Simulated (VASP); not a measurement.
# CrO2: the relaxed cell at several levels

How close do the usual functionals, with and without dispersion, come to the cell of CrO2? The levels: PBE, LDA, r2SCAN and PBE + D3(BJ). The start is a cell from a database of measured crystal structures.

Calculated with VASP 6.6.1; PBE, spin-polarised from a ferromagnetic start; plane waves and PAW (Cr_pv, O), in the first sound run; inputs show where later runs differ.

The experiments to compare with:

“Atomic multiplet and charge-transfer screening effects in 1s and 2p core-level X-ray photoelectron spectra of early 3d transition-metal oxides” (2024, arxiv:2401.13951) quotes from earlier work for CrO2, rutile (literature experimental crystal structure): lattice constant a (a of rutile cell) 4.421 Å [Literature experimental value used as calculation input; measurement temperature not …]; lattice constant c (c of rutile cell) 2.916 Å [Literature experimental value used as calculation input; measurement temperature not …].

This is a report of a sequence of runs, with most program output left out.

## (1) Starting point

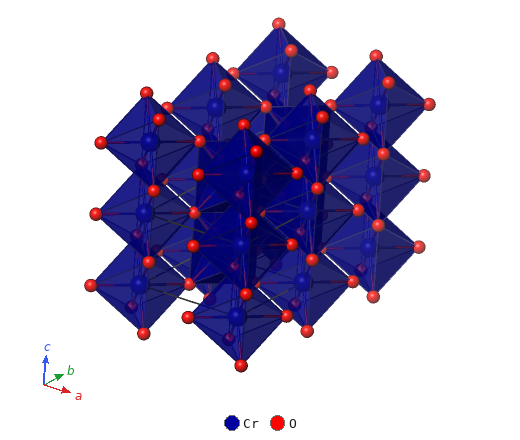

Start, viewed from a free direction; chromium blue, oxygen red. 1×2×2 cells are drawn. Some periodic images of atoms are drawn too.

## (2) Relaxation with PBE

The start need not lie at this functional's minimum. ISIF = 3 frees volume, shape and positions, and EDIFFG sets the threshold on forces and stress at which the search stops. PBE, the usual starting point, adds the gradient of the density.

Contents of INCAR:

```
SYSTEM = CrO2
PREC = Accurate
ENCUT = 560
EDIFF = 1E-06
NELM = 100
ISMEAR = -1
SIGMA = 0.05
LREAL = .FALSE.
ALGO = Normal
GGA = PE
NBANDS = 37
ISPIN = 2
MAGMOM = 3 3 0 0 0 0
LASPH = .TRUE.
LMAXMIX = 4
LORBIT = 11
LWAVE = .FALSE.
LCHARG = .FALSE.
KPAR = 2
IBRION = 2
NSW = 60
ISIF = 3
EDIFFG = -0.01
```

Contents of POSCAR:

```
CrO2
1.0
    4.4210000000      0.0000000000      0.0000000000
    0.0000000000      4.4210000000      0.0000000000
    0.0000000000      0.0000000000      2.9170000000
Cr O
2 4
Direct
    0.0000000000      0.0000000000      0.0000000000
    0.5000000000      0.5000000000      0.5000000000
    0.3010000000      0.3010000000      0.0000000000
    0.1990000000      0.8010000000      0.5000000000
    0.6990000000      0.6990000000      0.0000000000
    0.8010000000      0.1990000000      0.5000000000
```

Contents of KPOINTS:

```
Automatic mesh
0
Gamma
5 5 8
0 0 0
```

PAW data sets: Cr_pv and O (PBE family, release 64).

Command:

```console
$ mpirun -np 2 vasp_std
```

Run time: 2.7 min. Hardware: 2 MPI ranks of Intel Xeon Platinum 8259CL at 2.50GHz (Skylake/Cascade Lake), shared host; peak memory 0.5 GiB.

The magnetic state follows from one typed start and may not be the lowest. The k-mesh is coarse for a metal. Oxides and halides of Cr are often magnetic insulators, and a metal at this level, without U or exact exchange, may be an artefact. The run keeps the 16 symmetry operations of its start, so it cannot find a distortion of lower symmetry.

Relaxation path:

```csv
step,energy less that of the first step (eV),largest force (eV/Å),pressure (GPa),volume (Å³)
1,0.0000,0.2595,2.97,57.01
2,-0.0099,0.0913,-2.73,58.48
3,-0.0133,0.1430,-0.84,57.98
4,-0.0159,0.0204,0.21,57.82
5,-0.0160,0.0025,0.03,57.84
```

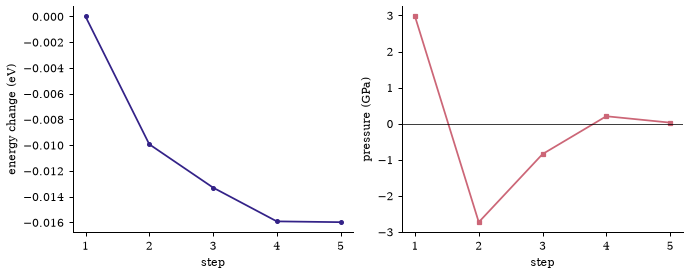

Energy and pressure along the relaxation.

```csv
"conventional cell, symmetrised",before,after,change
a (Å),4.421,4.448,+0.6 %
b (Å),4.421,4.448,+0.6 %
c (Å),2.917,2.924,+0.2 %
volume (Å³/atom),9.50,9.64,+1.4 %
```

The atoms that moved most (Å, as changes of fractional coordinates times the final cell):

```csv
atom,dx,dy,dz,length
O3,0.011,0.011,0.000,0.016
O4,-0.011,0.011,0.000,0.016
O6,0.011,-0.011,0.000,0.016
O5,-0.011,-0.011,0.000,0.016
```

Final coordinates:

```xyz
6
Lattice="4.4477 0.0000 0.0000 0.0000 4.4477 0.0000 0.0000 0.0000 2.9239" Properties=species:S:1:pos:R:3 pbc="T T T"
Cr    0.0000    0.0000    0.0000
Cr    2.2238    2.2238    1.4620
O     1.3498    1.3498    0.0000
O     0.8740    3.5736    1.4620
O     3.0979    3.0979    0.0000
O     3.5736    0.8740    1.4620
```

Numbers from this step:

```yaml
electrons: 48
bands: 37
irreducible_k_points: 30
symmetry_operations: 16
free_energy_toten: -50.3603 eV
energy_at_zero_smearing: -50.3535 eV
fermi_energy: 5.486 eV
pressure: 0.03059 GPa
moment_of_the_cell_from_the_last_line_of_the_log: 4 μB
metallic: yes
scf_cycles_over_all_ionic_steps: 46
```

Spin moment in the PAW sphere by atom:

```csv
atom,spin moment in the PAW sphere (μB)
Cr1,2.11
Cr2,2.11
O3,-0.08
O4,-0.08
O5,-0.08
O6,-0.08
```

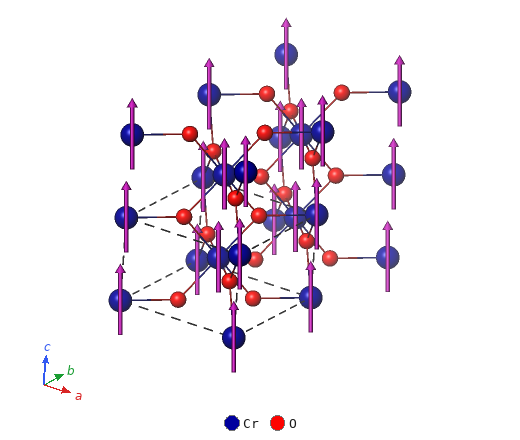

Spin moment in the PAW sphere as arrows, the longest 2.11 μB. Up and down stand for the sign. Arrows give size and sign along the axis of quantisation, drawn up and down the page. 1×2×2 cells are drawn. Some periodic images of atoms are drawn too.

It ends with a largest force of 0.002 eV/Å and a pressure of 0.03 GPa. The volume lies +1.4 % from that of the database's start. The conventional cell has a = 4.448 and c = 2.924 Å. The largest moment is 2.11 μB.

## (3) Relaxation with LDA

This step: LDA, spin-polarised from a ferromagnetic start; plane waves and PAW (Cr_pv, O) (VASP 6.6.1).

LDA, the lowest rung, knows the local density alone.

INCAR, as its differences from that of step 2:

```diff
@@ -9,3 +9,3 @@
 ALGO = Normal
-GGA = PE
+GGA = CA
 NBANDS = 37
```

POSCAR is that of step 2.

KPOINTS is that of step 2.

Command:

```console
$ mpirun -np 2 vasp_std
```

Wall time 2.8 min (2 MPI ranks); peak memory 0.44 GiB; 5.4 min of CPU time.

The PAW data sets were made with PBE, though LDA sets exist; this is a small mismatch.

The steps of the relaxation:

```csv
step,energy less that of the first step (eV),largest force (eV/Å),pressure (GPa),volume (Å³)
1,0.0000,0.3784,-13.27,57.01
2,0.1209,0.4960,23.10,50.76
3,-0.1294,0.1003,-0.22,54.28
4,-0.1295,0.0913,0.25,54.21
5,-0.1303,0.0006,0.13,54.27
6,-0.1303,0.0003,0.10,54.27
```

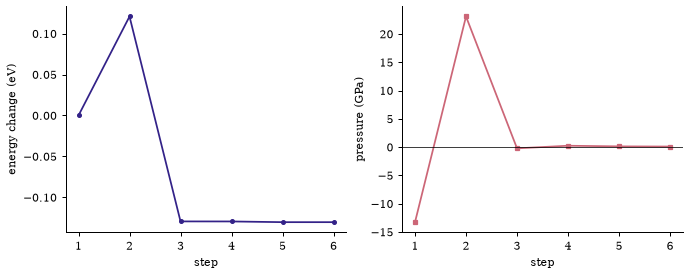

Energy and pressure along the relaxation.

```csv
"conventional cell, symmetrised",before,after,change
a (Å),4.421,4.358,-1.4 %
b (Å),4.421,4.358,-1.4 %
c (Å),2.917,2.857,-2.0 %
volume (Å³/atom),9.50,9.05,-4.8 %
```

The atoms that moved most (Å, as changes of fractional coordinates times the final cell):

```csv
atom,dx,dy,dz,length
O3,0.008,0.008,0.000,0.012
O4,-0.008,0.008,0.000,0.012
O6,0.008,-0.008,0.000,0.012
O5,-0.008,-0.008,0.000,0.012
```

Final coordinates:

```
Cr O
1.0
     4.35832    0.00000    0.00000
     0.00000    4.35832    0.00000
     0.00000    0.00000    2.85725
Cr O
2 4
Cartesian
  0.0000 0.0000 0.0000
  2.1792 2.1792 1.4286
  1.3201 1.3201 0.0000
  0.8591 3.4992 1.4286
  3.0382 3.0382 0.0000
  3.4992 0.8591 1.4286
```

This step gave:

```yaml
free_energy_toten: -55.8406 eV
energy_at_zero_smearing: -55.8318 eV
fermi_energy: 6.133 eV
pressure: 0.1001 GPa
moment_of_the_cell_from_the_last_line_of_the_log: 3.998 μB
scf_cycles_over_all_ionic_steps: 52
```

Spin moment in the PAW sphere by atom:

```csv
atom,spin moment in the PAW sphere (μB)
Cr1,1.98
Cr2,1.98
O3,-0.03
O4,-0.03
O5,-0.03
O6,-0.03
```

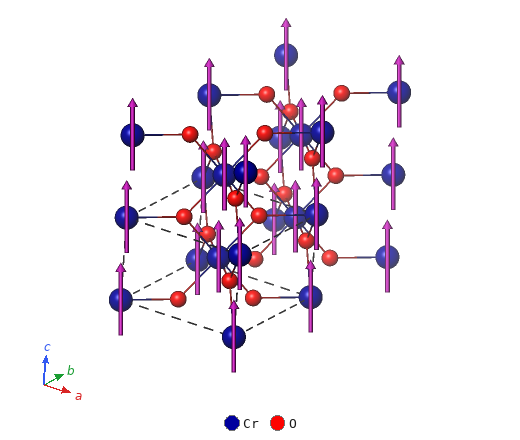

Spin moment in the PAW sphere as arrows, the longest 1.98 μB. Up and down stand for the sign. Arrows give size and sign along the axis of quantisation, drawn up and down the page. 1×2×2 cells are drawn. Some periodic images of atoms are drawn too.

It ends at 9.046 Å³/atom, -4.8 % from the start, with 0.10 GPa left. The conventional cell has a = 4.358 and c = 2.857 Å. The largest moment is 1.98 μB.

## (4) Relaxation with r2SCAN

This step: r2SCAN, spin-polarised from a ferromagnetic start; plane waves and PAW (Cr_pv, O) (VASP 6.6.1).

r2SCAN adds the kinetic-energy density, costs more than a GGA and is run with LASPH.

INCAR, as its differences from that of step 3:

```diff
@@ -9,3 +9,4 @@
 ALGO = Normal
-GGA = CA
+METAGGA = R2SCAN
+LASPH = .TRUE.
 NBANDS = 37
@@ -13,3 +14,2 @@
 MAGMOM = 3 3 0 0 0 0
-LASPH = .TRUE.
 LMAXMIX = 4
```

POSCAR is that of step 3.

KPOINTS is that of step 3.

Command:

```console
$ mpirun -np 2 vasp_std
```

Wall time 21 min (2 MPI ranks); peak memory 0.54 GiB.

The PAW data sets were made with PBE, which is usual practice but a small mismatch for other functionals.

The steps of the relaxation:

```csv
step,energy less that of the first step (eV),largest force (eV/Å),pressure (GPa),volume (Å³)
1,0.0000,0.2421,-1.64,57.01
2,-0.0039,0.0397,2.38,56.22
3,-0.0063,0.0693,0.83,56.51
4,-0.0063,0.0765,0.73,56.53
5,-0.0074,0.0159,-0.14,56.74
6,-0.0074,0.0028,-0.02,56.71
7,-0.0074,0.0046,-0.02,56.71
```

```csv
"conventional cell, symmetrised",before,after,change
a (Å),4.421,4.411,-0.2 %
b (Å),4.421,4.411,-0.2 %
c (Å),2.917,2.915,-0.1 %
volume (Å³/atom),9.50,9.45,-0.5 %
```

The atoms that moved most (Å, as changes of fractional coordinates times the final cell):

```csv
atom,dx,dy,dz,length
O4,-0.008,0.008,0.000,0.011
O3,0.008,0.008,0.000,0.011
O6,0.008,-0.008,0.000,0.011
O5,-0.008,-0.008,0.000,0.011
```

Final coordinates:

```cif
data_structure
_symmetry_space_group_name_H-M 'P 1'
_symmetry_Int_Tables_number 1
_cell_length_a 4.4106
_cell_length_b 4.4106
_cell_length_c 2.9154
_cell_angle_alpha 90.000
_cell_angle_beta 90.000
_cell_angle_gamma 90.000
_cell_volume 56.71
loop_
_atom_site_label
_atom_site_type_symbol
_atom_site_fract_x
_atom_site_fract_y
_atom_site_fract_z
_atom_site_occupancy
Cr1 Cr 0.00000 0.00000 0.00000 1
Cr2 Cr 0.50000 0.50000 0.50000 1
O3 O 0.30283 0.30283 0.00000 1
O4 O 0.19717 0.80283 0.50000 1
O5 O 0.69717 0.69717 0.00000 1
O6 O 0.80283 0.19717 0.50000 1
```

It ends at 9.452 Å³/atom, -0.5 % from the start, with -0.02 GPa left. The conventional cell has a = 4.411 and c = 2.915 Å. The largest moment is 2.36 μB.

## (5) Relaxation with PBE + D3(BJ)

This step: PBE with D3(BJ), spin-polarised from a ferromagnetic start; plane waves and PAW (Cr_pv, O) (VASP 6.6.1).

A dispersion term adds the long-range attraction that semilocal functionals lack. D3 with Becke-Johnson damping keeps a finite attraction at short range.

INCAR, as its differences from that of step 4:

```diff
@@ -9,4 +9,4 @@
 ALGO = Normal
-METAGGA = R2SCAN
-LASPH = .TRUE.
+GGA = PE
+IVDW = 12
 NBANDS = 37
@@ -14,2 +14,3 @@
 MAGMOM = 3 3 0 0 0 0
+LASPH = .TRUE.
 LMAXMIX = 4
```

POSCAR is that of step 4.

KPOINTS is that of step 4.

Command:

```console
$ mpirun -np 2 vasp_std
```

It took 3.9 min on 2 MPI ranks; peak memory 0.53 GiB; 6 min of CPU time.

The steps of the relaxation:

```csv
step,energy less that of the first step (eV),largest force (eV/Å),pressure (GPa),volume (Å³)
1,0.0000,0.2564,-0.30,57.01
2,-0.0065,0.0092,0.82,56.87
3,-0.0065,0.0176,0.76,56.87
4,-0.0066,0.0114,-0.67,57.22
5,-0.0070,0.0024,-0.03,57.06
```

```csv
"conventional cell, symmetrised",before,after,change
a (Å),4.421,4.425,+0.1 %
b (Å),4.421,4.425,+0.1 %
c (Å),2.917,2.914,-0.1 %
volume (Å³/atom),9.50,9.51,+0.1 %
```

The atoms that moved most (Å, as changes of fractional coordinates times the final cell):

```csv
atom,dx,dy,dz,length
O4,-0.009,0.009,0.000,0.013
O6,0.009,-0.009,0.000,0.013
O5,-0.009,-0.009,0.000,0.013
O3,0.009,0.009,0.000,0.013
```

Final coordinates:

```cif
data_structure
_symmetry_space_group_name_H-M 'P 1'
_symmetry_Int_Tables_number 1
_cell_length_a 4.4246
_cell_length_b 4.4246
_cell_length_c 2.9144
_cell_angle_alpha 90.000
_cell_angle_beta 90.000
_cell_angle_gamma 90.000
_cell_volume 57.06
loop_
_atom_site_label
_atom_site_type_symbol
_atom_site_fract_x
_atom_site_fract_y
_atom_site_fract_z
_atom_site_occupancy
Cr1 Cr 0.00000 0.00000 0.00000 1
Cr2 Cr 0.50000 0.50000 0.50000 1
O3 O 0.30313 0.30313 0.00000 1
O4 O 0.19687 0.80313 0.50000 1
O5 O 0.69687 0.69687 0.00000 1
O6 O 0.80313 0.19687 0.50000 1
```

It ends at 9.509 Å³/atom, +0.1 % from the start, with -0.03 GPa left. The conventional cell has a = 4.425 and c = 2.914 Å. The largest moment is 2.10 μB. Against plain PBE, the dispersion term moves a by -0.5 % and c by -0.3 %.

## (6) The cells as a table

This step: relaxed cells at several levels; plane waves and PAW (VASP 6.6.1).

Derived from the runs above.

Lengths are those of the conventional cell; cost is the wall time of each run, as given at its step, times its ranks, without the set-up around it. Results by level, by row:

```csv
level,volume (Å³/atom),change from the start (%),a (Å),c (Å),largest site moment (μB),cost (core minutes)
PBE,9.64,1.4,4.448,2.924,2.108,5.43
LDA,9.05,-4.8,4.358,2.857,1.979,5.5
r2SCAN,9.45,-0.5,4.411,2.915,2.359,41.9
PBE + D3(BJ),9.51,0.1,4.425,2.914,2.097,7.77
```

## (7) What came out

| Item | Value |
| --- | --- |
| volume, PBE | 9.640 Å³/atom |
| volume, LDA | 9.046 Å³/atom |
| volume, r2SCAN | 9.452 Å³/atom |
| volume, PBE + D3(BJ) | 9.509 Å³/atom |

For CrO2 the levels give volumes between 9.046 Å³/atom (LDA) and 9.640 Å³/atom (PBE), a spread of 6.6 %, while the cost of the finished runs spans a factor of 7.7. Within 1 % of experiment on every length: PBE, r2SCAN and PBE + D3(BJ). The nearest, PBE + D3(BJ), is among the cheap ones. Thermal and zero-point expansion, often some tenths of a per cent in length, bear on this order: with the measured lengths lowered by an assumed 0.4 % the nearest becomes r2SCAN. The costs hold the number of ionic steps as well as the price of the functional. Adding D3(BJ) to PBE changes the volume by -1.4 % (a by -0.5 % and c by -0.3 %). Within 0.02 Å all end in space group P4_2/mnm; the runs can't lower the symmetry of the start. The k-sampling is coarse for a metal, so the Fermi level, moments, pressures and the shape of the cell carry errors. Only the typed magnetic starts were tried, so the magnetic ground state may differ and with it the other results. The largest site moment differs between levels, from 1.98 μB (LDA) to 2.36 μB (r2SCAN); larger moments and larger volumes go together in magnets, so the two can't be judged apart. Each is a single relaxation on the plane waves of the start cell, so larger changes of volume carry a basis-set error that was not tested here.

Comparison with the measured values:

| quantity | measured | PBE | LDA | r2SCAN | PBE + D3(BJ) |
| --- | --- | --- | --- | --- | --- |
| lattice constant a (Å) | 4.421 | 4.448 (+0.6 %) | 4.358 (-1.4 %) | 4.411 (-0.2 %) | 4.425 (+0.1 %) |
| lattice constant c (Å) | 2.916 | 2.924 (+0.3 %) | 2.857 (-2.0 %) | 2.915 (-0.0 %) | 2.914 (-0.1 %) |

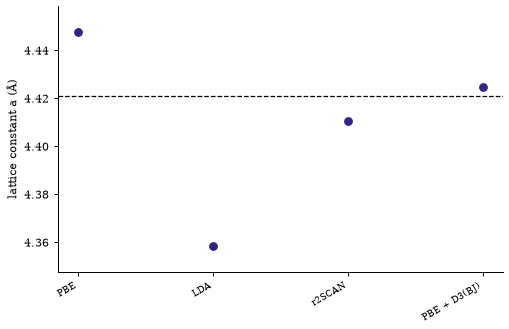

The lattice constant a by level; the dashed line is the measured value.

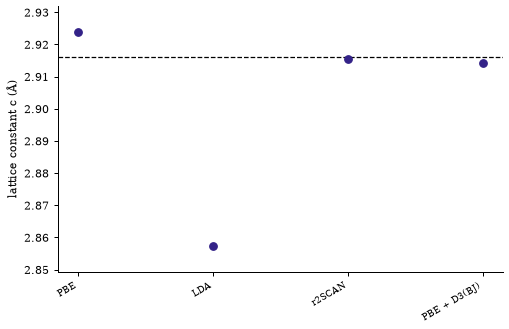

The lattice constant c by level; the dashed line is the measured value.

Measured values from arxiv:2401.13951 (2024).

Verdict: For the lattice constant a, of the levels listed nearest comes PBE + D3(BJ) (+0.1 %) and farthest LDA (-1.4 %). For the lattice constant c, of the levels listed nearest comes r2SCAN (-0.0 %) and farthest LDA (-2.0 %). The magnetic state of these runs (an ordered one) need not be that of the sample, so the match is not graded. For lattice constants the calculation has a static lattice, without zero-point motion or thermal expansion.

[Lines on the potential files, build, host, timing and source positions are cut from VASP's logs without a mark.]

[Logs are printed without paths, hosts, clocks, repeated set-up lines and the standing remarks that a program may print on its own settings, such as how far it seeks lower states.]

[Hosts, paths, dates, database ids (printed as entryN), source tags and the programs' standing remarks are cut or masked in the printed files.]

[A measured line is paired with the nearest computed mode of its activity, which favours agreement.]

[In band tables of VASP the shares of atoms and orbitals are scaled to a sum of 1 inside the atoms' spheres.]
